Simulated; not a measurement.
# SnO₂: electron bands

Cassiterite (SnO₂), tetragonal, space group P4₂/mnm (No. 136), with a = 4.734 Å and c = 3.211 Å. The bands below were calculated with the r²SCAN functional (a plane-wave cutoff of 600 eV and 6 × 6 × 8 k-points). Dots are the computed points. Zero is the top of the valence band.

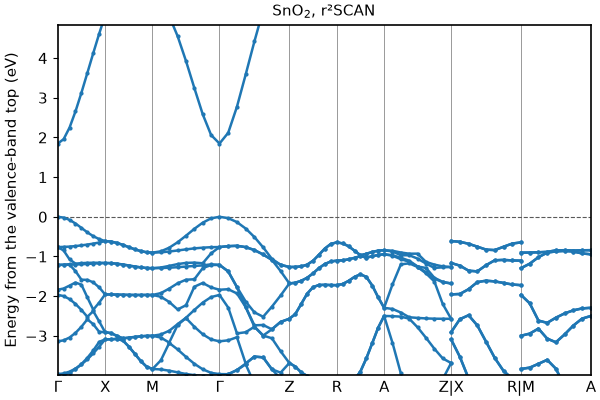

Both band edges lie at Γ on this path. The gap is 1.85 eV and direct on this path, to within 0.01 eV. Spin–orbit coupling is left out; with Sn in the crystal it would split and shift some of these bands, gaps included.

| point | highest filled (eV) | lowest empty (eV) | difference (eV) |
| --- | --- | --- | --- |
| Γ | 0.00 | 1.85 | 1.85 |
| X | −0.61 | 5.07 | 5.69 |
| M | −0.90 | 5.50 | 6.41 |
| Z | −1.27 | 6.95 | 8.21 |
| R | −0.65 | 7.24 | 7.88 |
| A | −0.84 | 5.61 | 6.45 |

Some of these levels lie outside the frame of the plot.

The run (SCF, dense-mesh levels and bands, from a saved state, r2SCAN, SnO2, 6 atoms, k-mesh 6×6×8, cutoff 600 eV, dense mesh 8×8×10) took 14 s on 4 threads of Intel Xeon at 2.70GHz, shared host. The earlier runs whose files it reads are not counted.
